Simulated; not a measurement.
# Lu$_{3}$Ga$_{5}$Co: molecular dynamics (part 1 of 5)

System: Lu$_{3}$Ga$_{5}$Co (disordered cell, 18 atoms in the cell).
Method: DFT PBE, scalar-relativistic, plane waves, PAW, no spin polarisation.

The structure derives from a Materials Project entry. It belongs to a series of runs on one base structure; here: quench, thermostat set-point from 2040 to 300 K. Figures and captions count atoms from 1; the log counts them from 0 in places.

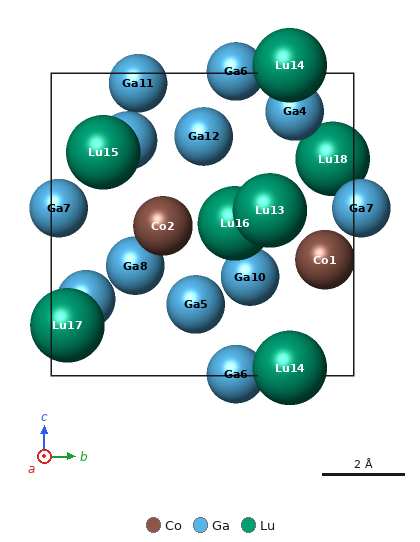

*The input geometry (spheres-only view of the cell of the calculation, along the a axis; atoms are numbered from 1 in the order of the input). An atom can appear more than once, as a periodic image.*

**Input file**
```yaml
crystal:
  lattice:
    - [7.3997076095, 0.0, 0.0]
    - [0.0, 7.3997076095, 0.0]
    - [0.0, 0.0, 7.3997076095]
  atoms:
    - { symbol: Co, position: [0.3470680712, 0.9047519536, 0.3833979697] }
    - { symbol: Co, position: [0.7157088033, 0.3694472272, 0.4950932344] }
    - { symbol: Ga, position: [0.0426349251, 0.1156302059, 0.2525359149] }
    - { symbol: Ga, position: [0.5958377506, 0.8047401912, 0.8732872507] }
    - { symbol: Ga, position: [0.8686434392, 0.4776810493, 0.2355374839] }
    - { symbol: Ga, position: [0.3509384894, 0.6105985227, 0.0052877895] }
    - { symbol: Ga, position: [0.6072176302, 0.0248913887, 0.5535835531] }
    - { symbol: Ga, position: [0.3290175603, 0.278031932, 0.3637623561] }
    - { symbol: Ga, position: [0.4566951717, 0.2540540002, 0.7772025259] }
    - { symbol: Ga, position: [0.2244624862, 0.6574244951, 0.3275179362] }
    - { symbol: Ga, position: [0.2115580917, 0.2872456923, 0.9663996862] }
    - { symbol: Ga, position: [0.7810852407, 0.5041219036, 0.7904189738] }
    - { symbol: Lu, position: [0.9261461602, 0.7227877575, 0.5461231445] }
    - { symbol: Lu, position: [0.9434150927, 0.7884435087, 0.0258310226] }
    - { symbol: Lu, position: [0.8997717047, 0.1722625464, 0.738227791] }
    - { symbol: Lu, position: [0.5050519239, 0.6072262615, 0.5033345584] }
    - { symbol: Lu, position: [0.6820824507, 0.053921771, 0.1664625866] }
    - { symbol: Lu, position: [0.2830786986, 0.930267648, 0.7164542055] }
basis:
  ecutwfc: 420
kpoints:
  mp_grid: { grid: [1, 1, 1] }
hamiltonian:
  xc: pbe
scf:
  occupations: { method: gaussian, width: 0.1 }
  convergence: { dr2_threshold: 1.0e-06 }
output:
  forces: true
  stress: true
  eigenvalues: true
md:
  timestep: 3.0
  n_steps: 240
  ensemble: nvt_langevin
  friction: 0.04
  temperature: 2040
  initial_velocities: maxwell_boltzmann
  seed: 653708
  temperature_schedule: [{ n_steps: 240, end_temperature: 300 }]
```

Launched with:
```bash
dft run input.yaml --threads 8 --pin off --max-ram 14336MiB --backend cpu --events-out ev --progress --plain --runs-dir out
```

**What the program printed**
```
Warning: md: disabling space-group detection — thermal motion breaks the input geometry's symmetry, so no spatial operation reduces the k-mesh or symmetrises the density; time reversal is kept, so that k and −k are solved as one point where they differ and the mesh holds both, and exact exchange and, on two spinor components, a DFT+U term hold to it where the run has them: on two components no moment then forms, and a state that bears one, which a typed moment (crystal.atoms[].spin; refused beside efield: under a hybrid functional) reaches, can lie lower, under hf by electronvolts; crystal.symmetry.detect: false (a key that needs symmetry detection or time reversal refuses this as the deck is read) with time_reversal: false beside it drops time reversal too
Warning: scf.convergence.dr2_threshold = 1e-6 eV is looser than this run's default, which is 1e-7 eV or tighter. The error in the forces grows as the threshold's square root, so leave the key out unless less accurate forces are enough
Warning: output.stress: scf.convergence.dr2_threshold = 1e-6 eV is looser than the 1.8e-9 eV advised for a printed stress (1e-10 eV for each atom of the cell: 18). What an SCF threshold leaves in a stress goes as its square root, and in the free energy as the threshold itself, and one threshold admits the most on a small cell: of the crystals measured, under no hybrid functional and no lock of the moments, on runs that ended without the residual-converged pass, on stresses that held no estimate of that error, the worst erred by over 100 MPa in a component at 1e-7 eV an atom and by under 5 at 1e-10. Set scf.convergence.dr2_threshold to 1.8e-9 eV or tighter. The threshold is an SCF's pass mark: one that does not reach it within its budget of iterations ends unconverged, or closes short of it on a stop that the run arms, and scf.convergence.dr2_threshold's page says what that costs each kind of run
Engine: dft, aarch64-unknown-linux-gnu
Pseudopotentials: kind: paw
Pseudopotential: Co, paw, valence charge 17, recommended cutoff 420 eV (normal), Co.paw
Pseudopotential: Ga, paw, valence charge 13, recommended cutoff 420 eV (normal), Ga.paw
Pseudopotential: Lu, paw, valence charge 25, recommended cutoff 420 eV (normal), Lu.paw
Functional definition: PBE
  parameter kappa = 0.804
  parameter beta = 0.06672455060314922
  exchange = pbe_x(kappa = kappa, mu = beta*pi^2/3)
  correlation = pbe_c(beta = beta)
Crystal: 18 atoms, lattice volume = 405.176 Å³
Basis set: ecut = 420 eV, 7881 PW (Γ), exchange–correlation on 100×100×100 points (8 copies of the dense FFT grid, shifted against one another)
Bands: 189, of which v1, the nominal top of the filled ones, is band 157 counted from 1 (156 counted from 0)
Symmetry: 1 space group operations
k-points: 1
Non-local potential: Co, projectors of the file, l = 0: 3, l = 1: 2, l = 2: 3, l = 3: 1
Non-local potential: Ga, projectors of the file, l = 0: 2, l = 1: 2, l = 2: 3, l = 3: 1
Non-local potential: Lu, projectors of the file, l = 0: 3, l = 1: 2, l = 2: 2, l = 3: 3
PAW form: soft (Blöchl's): semilocal exchange-correlation on the pseudo side does not see the compensation charge
PAW one-centre angular grid: Co, 590 points (default); XC on 64 Gauss nodes
PAW one-centre angular grid: Ga, 590 points (default); XC on 64 Gauss nodes
PAW one-centre angular grid: Lu, 590 points (default); XC on 64 Gauss nodes
Initial density: superposition of atomic densities (neutral atoms: chi_scale 0, normalization atom), corrected by the library's trained network
Initial wavefunctions: pseudopotential atomic-orbital guess
Functional: x = pbe(κ = 0.804, μ = 0.2195149727645171), c = pbe(β = 0.06672455060314922)
SCF iter   1: F=—  HF=-136478.691761 eV  |F-HF|=—  |Δ(HF+E_count)|=         —  Δρ=1.59e-2  dr2=1.05e0  ethr=1.77e-3  ⟨swp⟩=6.0  Hψ=820  notcnv=0  defer=6
preconditioner: auto → LDOS  [insulator: Δε(μ)=0.230 eV  Ē_g=13.335 eV  σ=0.100 eV  W_gap=0.90  n_scr=122 (ndim 8)  ℏωp=31.2 eV  f_vac=0.026  D(μ)=6.11/eV (n_scr^D=26)  ε∞_Penn≈6.5  β→1.0]
SCF iter   2: F=—  HF=-136478.642847 eV  |F-HF|=—  |Δ(HF+E_count)|=   4.89e-2  Δρ=2.34e-2  dr2=2.14e0  ethr=3.34e-4  ⟨swp⟩=3.0  Hψ=392  notcnv=0  defer=23
SCF iter   3: F=—  HF=-136478.520852 eV  |F-HF|=—  |Δ(HF+E_count)|=   1.22e-1  Δρ=8.18e-3  dr2=2.16e-1  ethr=3.34e-4  ⟨swp⟩=4.0  Hψ=254  notcnv=0  defer=23
SCF iter   4: F=—  HF=-136478.513604 eV  |F-HF|=—  |Δ(HF+E_count)|=   7.25e-3  Δρ=1.85e-3  dr2=1.35e-2  ethr=6.89e-5  ⟨swp⟩=2.0  Hψ=379  notcnv=0  defer=23
SCF iter   5: F=—  HF=-136478.511939 eV  |F-HF|=—  |Δ(HF+E_count)|=   1.66e-3  Δρ=7.61e-4  dr2=2.37e-3  ethr=4.31e-6  ⟨swp⟩=2.0  Hψ=308  notcnv=0  defer=23
SCF iter   6: F=—  HF=-136478.511938 eV  |F-HF|=—  |Δ(HF+E_count)|=   9.67e-7  Δρ=4.63e-4  dr2=8.67e-4  ethr=7.55e-7  ⟨swp⟩=2.0  Hψ=323  notcnv=0  defer=23
SCF iter   7: F=—  HF=-136478.511944 eV  |F-HF|=—  |Δ(HF+E_count)|=   5.65e-6  Δρ=2.75e-4  dr2=3.10e-4  ethr=2.76e-7  ⟨swp⟩=2.0  Hψ=298  notcnv=0  defer=23
SCF iter   8: F=—  HF=-136478.511929 eV  |F-HF|=—  |Δ(HF+E_count)|=   1.52e-5  Δρ=6.21e-5  dr2=1.87e-5  ethr=9.89e-8  ⟨swp⟩=2.0  Hψ=323  notcnv=0  defer=23
SCF iter   9: F=—  HF=-136478.511930 eV  |F-HF|=—  |Δ(HF+E_count)|=   1.81e-6  Δρ=3.59e-5  dr2=5.27e-6  ethr=5.95e-9  ⟨swp⟩=3.0  Hψ=414  notcnv=0  defer=23
SCF iter  10: F=—  HF=-136478.511930 eV  |F-HF|=—  |Δ(HF+E_count)|=   1.72e-7  Δρ=1.47e-5  dr2=1.28e-6  ethr=1.68e-9  ⟨swp⟩=3.0  Hψ=435  notcnv=0  defer=23
SCF iter  11: F=-136478.511930 eV  HF=-136478.511930 eV  |F-HF|=5.99e-7  |Δ(HF+E_count)|=   2.45e-8  Δρ=1.37e-5  dr2=7.87e-7  ethr=3.18e-10  ⟨swp⟩=14.0  Hψ=1433  notcnv=0
SCF 1 converged in 11 iterations: F = -136478.511930 eV  dr2 = 7.87e-7
  greatest PAW one-centre occupation: 1.001 electrons in one spin orbital (limit 2), on the Co atom at site 0 (counted from 0), in its partial waves of l = 1
md step     0: t =     0.00 fs  T =  1926.7 K (target 2040.0 K)  F+E_penalty+E_count = -136478.51192963 eV  E_kin = 4.482737 eV  P_inst = 3.5378 GPa  (11 SCF iters)
Initial density: handed on by an earlier stage of this run
Initial wavefunctions: those handed on with the density
iter 1 solved again at ethr=1.81e-5 eV; its pass at ethr=3.10e-3 eV (dr2=5.69e-2 eV) is discarded
SCF iter   1: F=—  HF=-136478.438496 eV  |F-HF|=—  |Δ(HF+E_count)|=         —  Δρ=3.59e-3  dr2=5.63e-2  ethr=1.81e-5  ⟨swp⟩=3.0  Hψ=1172  notcnv=0
preconditioner: auto → LDOS  [insulator: Δε(μ)=0.157 eV  Ē_g=13.351 eV  σ=0.100 eV  W_gap=0.73  n_scr=122 (ndim 8)  ℏωp=31.2 eV  f_vac=0.026  D(μ)=12.70/eV (n_scr^D=80)  ε∞_Penn≈6.5  β→1.0]
SCF iter   2: F=—  HF=-136478.437457 eV  |F-HF|=—  |Δ(HF+E_count)|=   1.04e-3  Δρ=2.68e-3  dr2=2.66e-2  ethr=1.79e-5  ⟨swp⟩=3.0  Hψ=401  notcnv=0
SCF iter   3: F=—  HF=-136478.433110 eV  |F-HF|=—  |Δ(HF+E_count)|=   4.35e-3  Δρ=1.33e-3  dr2=6.67e-3  ethr=8.49e-6  ⟨swp⟩=2.0  Hψ=376  notcnv=0
SCF iter   4: F=—  HF=-136478.432868 eV  |F-HF|=—  |Δ(HF+E_count)|=   2.42e-4  Δρ=3.95e-4  dr2=6.62e-4  ethr=2.13e-6  ⟨swp⟩=2.0  Hψ=346  notcnv=0
SCF iter   5: F=—  HF=-136478.432871 eV  |F-HF|=—  |Δ(HF+E_count)|=   3.16e-6  Δρ=2.47e-4  dr2=2.50e-4  ethr=2.11e-7  ⟨swp⟩=2.0  Hψ=325  notcnv=0
SCF iter   6: F=—  HF=-136478.432882 eV  |F-HF|=—  |Δ(HF+E_count)|=   1.13e-5  Δρ=1.17e-4  dr2=5.35e-5  ethr=7.96e-8  ⟨swp⟩=2.0  Hψ=338  notcnv=0
SCF iter   7: F=—  HF=-136478.432882 eV  |F-HF|=—  |Δ(HF+E_count)|=   3.75e-7  Δρ=4.95e-5  dr2=7.94e-6  ethr=1.70e-8  ⟨swp⟩=2.0  Hψ=197  notcnv=0
SCF iter   8: F=—  HF=-136478.432882 eV  |F-HF|=—  |Δ(HF+E_count)|=   5.52e-7  Δρ=2.34e-5  dr2=2.13e-6  ethr=2.53e-9  ⟨swp⟩=2.0  Hψ=335  notcnv=0
SCF iter   9: F=-136478.432882 eV  HF=-136478.432882 eV  |F-HF|=3.00e-7  |Δ(HF+E_count)|=   2.14e-7  Δρ=6.51e-6  dr2=2.65e-7  ethr=3.18e-10  ⟨swp⟩=11.0  Hψ=1199  notcnv=0
SCF 2 converged in 9 iterations: F = -136478.432882 eV  dr2 = 2.65e-7
[... from here on the iterations of each SCF are left out, up to the last one ...]
md step     1: t =     3.00 fs  T =  1978.0 K (target 2036.4 K)  F+E_penalty+E_count = -136478.43288193 eV  E_kin = 4.602273 eV  P_inst = 3.6590 GPa  (9 SCF iters)
[... from here on the SCF iterations and repeated set-up lines of each step are left out, up to the last step ...]
SCF 3 converged in 8 iterations: F = -136478.394564 eV  dr2 = 7.67e-7
md step     2: t =     6.00 fs  T =  1536.3 K (target 2029.1 K)  F+E_penalty+E_count = -136478.39456353 eV  E_kin = 3.574577 eV  P_inst = 3.4393 GPa  (8 SCF iters)
SCF 4 converged in 8 iterations: F = -136478.443940 eV  dr2 = 2.73e-7
md step     3: t =     9.00 fs  T =  1705.1 K (target 2021.9 K)  F+E_penalty+E_count = -136478.44393959 eV  E_kin = 3.967271 eV  P_inst = 3.5001 GPa  (8 SCF iters)
SCF 5 converged in 8 iterations: F = -136478.518088 eV  dr2 = 5.40e-7
md step     4: t =    12.00 fs  T =  1556.3 K (target 2014.6 K)  F+E_penalty+E_count = -136478.51808842 eV  E_kin = 3.621098 eV  P_inst = 3.3383 GPa  (8 SCF iters)
SCF 6 converged in 7 iterations: F = -136478.519913 eV  dr2 = 5.49e-7
md step     5: t =    15.00 fs  T =  1510.0 K (target 2007.4 K)  F+E_penalty+E_count = -136478.51991255 eV  E_kin = 3.513356 eV  P_inst = 3.2970 GPa  (7 SCF iters)
SCF 7 converged in 7 iterations: F = -136478.492249 eV  dr2 = 8.75e-7
md step     6: t =    18.00 fs  T =  1645.4 K (target 2000.1 K)  F+E_penalty+E_count = -136478.49224936 eV  E_kin = 3.828346 eV  P_inst = 3.3814 GPa  (7 SCF iters)
SCF 8 converged in 8 iterations: F = -136478.490977 eV  dr2 = 5.51e-7
md step     7: t =    21.00 fs  T =  1819.1 K (target 1992.9 K)  F+E_penalty+E_count = -136478.49097729 eV  E_kin = 4.232373 eV  P_inst = 3.4538 GPa  (8 SCF iters)
SCF 9 converged in 8 iterations: F = -136478.486975 eV  dr2 = 3.35e-7
md step     8: t =    24.00 fs  T =  1871.5 K (target 1985.6 K)  F+E_penalty+E_count = -136478.48697455 eV  E_kin = 4.354300 eV  P_inst = 3.4276 GPa  (8 SCF iters)
SCF 10 converged in 8 iterations: F = -136478.477151 eV  dr2 = 3.40e-7
md step     9: t =    27.00 fs  T =  1559.9 K (target 1978.4 K)  F+E_penalty+E_count = -136478.47715121 eV  E_kin = 3.629327 eV  P_inst = 3.1768 GPa  (8 SCF iters)
SCF 11 converged in 11 iterations: F = -136478.465873 eV  dr2 = 9.12e-7
md step    10: t =    30.00 fs  T =  1915.6 K (target 1971.1 K)  F+E_penalty+E_count = -136478.46587348 eV  E_kin = 4.457046 eV  P_inst = 3.3498 GPa  (11 SCF iters)
SCF 12 converged in 8 iterations: F = -136478.426581 eV  dr2 = 3.51e-7
md step    11: t =    33.00 fs  T =  1965.2 K (target 1963.9 K)  F+E_penalty+E_count = -136478.42658106 eV  E_kin = 4.572348 eV  P_inst = 3.3531 GPa  (8 SCF iters)
SCF 13 converged in 9 iterations: F = -136478.358880 eV  dr2 = 4.15e-7
md step    12: t =    36.00 fs  T =  1760.9 K (target 1956.6 K)  F+E_penalty+E_count = -136478.35888014 eV  E_kin = 4.097068 eV  P_inst = 3.2340 GPa  (9 SCF iters)
SCF 14 converged in 8 iterations: F = -136478.295004 eV  dr2 = 4.93e-7
md step    13: t =    39.00 fs  T =  1737.9 K (target 1949.4 K)  F+E_penalty+E_count = -136478.29500366 eV  E_kin = 4.043440 eV  P_inst = 3.2386 GPa  (8 SCF iters)
SCF 15 converged in 8 iterations: F = -136478.279586 eV  dr2 = 2.08e-7
md step    14: t =    42.00 fs  T =  1658.1 K (target 1942.1 K)  F+E_penalty+E_count = -136478.27958631 eV  E_kin = 3.857868 eV  P_inst = 3.1798 GPa  (8 SCF iters)
SCF 16 converged in 8 iterations: F = -136478.311416 eV  dr2 = 6.58e-7
md step    15: t =    45.00 fs  T =  1705.4 K (target 1934.9 K)  F+E_penalty+E_count = -136478.31141627 eV  E_kin = 3.967918 eV  P_inst = 3.1722 GPa  (8 SCF iters)
SCF 17 converged in 9 iterations: F = -136478.304911 eV  dr2 = 6.14e-7
md step    16: t =    48.00 fs  T =  2184.7 K (target 1927.6 K)  F+E_penalty+E_count = -136478.30491062 eV  E_kin = 5.083049 eV  P_inst = 3.4849 GPa  (9 SCF iters)
SCF 18 converged in 9 iterations: F = -136478.243291 eV  dr2 = 1.98e-7
md step    17: t =    51.00 fs  T =  2059.7 K (target 1920.4 K)  F+E_penalty+E_count = -136478.24329145 eV  E_kin = 4.792193 eV  P_inst = 3.4691 GPa  (9 SCF iters)
SCF 19 converged in 7 iterations: F = -136478.157230 eV  dr2 = 9.02e-7
md step    18: t =    54.00 fs  T =  1723.6 K (target 1913.1 K)  F+E_penalty+E_count = -136478.15723018 eV  E_kin = 4.010196 eV  P_inst = 3.3261 GPa  (7 SCF iters)
SCF 20 converged in 8 iterations: F = -136478.062577 eV  dr2 = 8.66e-7
md step    19: t =    57.00 fs  T =  1860.3 K (target 1905.9 K)  F+E_penalty+E_count = -136478.06257676 eV  E_kin = 4.328306 eV  P_inst = 3.4684 GPa  (8 SCF iters)
SCF 21 converged in 8 iterations: F = -136477.988466 eV  dr2 = 7.56e-7
md step    20: t =    60.00 fs  T =  1835.8 K (target 1898.6 K)  F+E_penalty+E_count = -136477.98846645 eV  E_kin = 4.271346 eV  P_inst = 3.4961 GPa  (8 SCF iters)
SCF 22 converged in 7 iterations: F = -136477.955146 eV  dr2 = 2.78e-7
md step    21: t =    63.00 fs  T =  1237.1 K (target 1891.4 K)  F+E_penalty+E_count = -136477.95514591 eV  E_kin = 2.878431 eV  P_inst = 3.1661 GPa  (7 SCF iters)
SCF 23 converged in 7 iterations: F = -136477.967065 eV  dr2 = 2.69e-7
md step    22: t =    66.00 fs  T =  1419.4 K (target 1884.1 K)  F+E_penalty+E_count = -136477.96706541 eV  E_kin = 3.302523 eV  P_inst = 3.3027 GPa  (7 SCF iters)
SCF 24 converged in 7 iterations: F = -136478.022097 eV  dr2 = 2.31e-7
md step    23: t =    69.00 fs  T =  1385.3 K (target 1876.9 K)  F+E_penalty+E_count = -136478.02209748 eV  E_kin = 3.223101 eV  P_inst = 3.2995 GPa  (7 SCF iters)
SCF 25 converged in 6 iterations: F = -136478.139428 eV  dr2 = 9.55e-7
md step    24: t =    72.00 fs  T =  1557.0 K (target 1869.6 K)  F+E_penalty+E_count = -136478.13942841 eV  E_kin = 3.622677 eV  P_inst = 3.3570 GPa  (6 SCF iters)
SCF 26 converged in 7 iterations: F = -136478.252670 eV  dr2 = 2.48e-7
md step    25: t =    75.00 fs  T =  2159.3 K (target 1862.4 K)  F+E_penalty+E_count = -136478.25266963 eV  E_kin = 5.024069 eV  P_inst = 3.6727 GPa  (7 SCF iters)
SCF 27 converged in 6 iterations: F = -136478.325072 eV  dr2 = 7.64e-7
md step    26: t =    78.00 fs  T =  2067.8 K (target 1855.1 K)  F+E_penalty+E_count = -136478.32507188 eV  E_kin = 4.811222 eV  P_inst = 3.6096 GPa  (6 SCF iters)
SCF 28 converged in 7 iterations: F = -136478.410397 eV  dr2 = 2.38e-7
md step    27: t =    81.00 fs  T =  2265.5 K (target 1847.9 K)  F+E_penalty+E_count = -136478.41039653 eV  E_kin = 5.271147 eV  P_inst = 3.6948 GPa  (7 SCF iters)
SCF 29 converged in 7 iterations: F = -136478.511950 eV  dr2 = 1.55e-7
md step    28: t =    84.00 fs  T =  2452.3 K (target 1840.6 K)  F+E_penalty+E_count = -136478.51194952 eV  E_kin = 5.705730 eV  P_inst = 3.7570 GPa  (7 SCF iters)
SCF 30 converged in 8 iterations: F = -136478.604279 eV  dr2 = 7.28e-7
md step    29: t =    87.00 fs  T =  2279.1 K (target 1833.4 K)  F+E_penalty+E_count = -136478.60427939 eV  E_kin = 5.302676 eV  P_inst = 3.5973 GPa  (8 SCF iters)
SCF 31 converged in 13 iterations: F = -136478.717807 eV  dr2 = 7.37e-7
```

Cost: a run of the PBE dynamics calculation behind this (18 atoms in its input) took 6.4 min of wall time on 8 threads of Arm Neoverse V2, with a peak memory of 0.69 GiB. The host was shared, and the program was a development build.
